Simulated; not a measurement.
# PrAgC: a trial structure relaxed

Aim: relax a trial structure of PrAgC and see where it ends.

Program: an electronic-structure code. Level of theory: DFT PBE, scalar-relativistic, plane waves, PAW; 4f electrons in the core of a trivalent norm-conserving potential. These are calculated values, not measurements.

## 1. Starting point

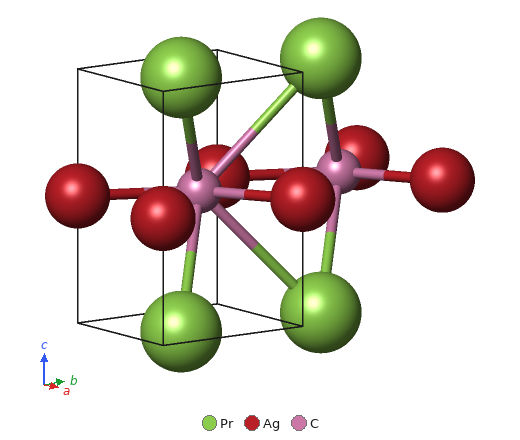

Start, viewed slightly off an axis; praseodymium green, silver red, carbon pink. 1×2×1 cells are drawn. Atoms on the faces are drawn again on the opposite ones.

Coordinates:

```cif
data_structure
_symmetry_space_group_name_H-M 'P-6m2'
_symmetry_Int_Tables_number 187
_cell_length_a 4.1667
_cell_length_b 4.1667
_cell_length_c 4.6844
_cell_angle_alpha 90.000
_cell_angle_beta 90.000
_cell_angle_gamma 120.000
_cell_volume 70.43
loop_
_atom_site_label
_atom_site_type_symbol
_atom_site_symmetry_multiplicity
_atom_site_Wyckoff_symbol
_atom_site_fract_x
_atom_site_fract_y
_atom_site_fract_z
_atom_site_occupancy
Pr1 Pr 1 e 0.66667 0.33333 0.00000 1
Ag1 Ag 1 b 0.00000 0.00000 0.50000 1
C1 C 1 d 0.33333 0.66667 0.50000 1
```

The cell is invented: species swapped into a database cell of SrCuGe (P-6m2, No. 187), with Pr on the Sr sites, Ag on the Cu sites and C on the Ge sites. The dimensions are guesses.

## 2. The guess as it stands, on a coarse mesh

Contents of input.yaml:

```yaml
crystal:
  lattice:
    - [4.16666572, 0.0, 0.0]
    - [-2.08333286, 3.60843836, 0.0]
    - [0.0, 0.0, 4.684396]
  atoms:
    - { symbol: Pr, position: [0.66666667, 0.33333333, 0.0] }
    - { symbol: Ag, position: [0.0, 0.0, 0.5] }
    - { symbol: C, position: [0.33333333, 0.66666667, 0.5] }
basis:
  ecutwfc: 660
kpoints:
  mp_grid: { grid: [6, 6, 4] }
hamiltonian:
  xc: pbe
  pseudopotentials:
    kind: paw
    paw: { Pr: "pseudopotentials/pbe/nc/lanthanide_3plus/Pr.nc.paw" }
scf:
  occupations: { method: gaussian, width: 0.1 }
  lower_state_search: "off"
output:
  forces: true
  stress: true
  eigenvalues: true
```

Command:

```sh
$ dft run input.yaml --threads 1 --pin off --max-ram 2560MiB --backend cpu --events-out ev --progress --plain --runs-dir out
```

What it wrote, shortened:

```text
[...]
SCF converged after 9 iterations
Free energy (F): -8841.602976 eV
[...]
E sigma→0 (E₀):  -8841.599832 eV
Entropy (-TS):   -0.006289 eV (-2.096 meV/atom)
Fermi energy:    10.209402 eV
[...]
--- Forces (eV/Å), atoms counted from 1 ---
  atom   1  Pr     0.00000000     0.00000000     0.00000000
  atom   2  Ag    -0.00000000    -0.00000000     0.00000000
  atom   3  C      0.00000000     0.00000000     0.00000000
[...]
--- Stress (GPa, compression-positive) ---
      -12.424472      -0.000000       0.000000
       -0.000000     -12.424472       0.000000
        0.000000       0.000000     -17.502265
  P = ⅓ Tr σ = -14.1171 GPa (-141.171 kbar)
--- Band table (eV; the first three rows and the last of 21) ---
  k-point 0: bands = ["-81.9098", "-45.4117", "-45.3311", "-45.3311", "-27.0435", "-8.8375", "-8.7536", "-8.7536", "0.5318", "5.2008", "5.2008", "5.4505", "5.8252", "5.8252", "9.4320", "9.8225", "10.3993", "10.3993", "10.6164", "12.8274", "12.8274"]
[...]
```

Run time: 5.9 s. Hardware: 1 thread of Arm Neoverse V1, shared host; peak memory 0.31 GiB.

The probe gives pressure -14.1 GPa, largest force 0.00 eV/Å, gap on this mesh none (metal). A guess like this is first relaxed loosely on the coarse mesh.

(Part 1 of 3 ends here.)
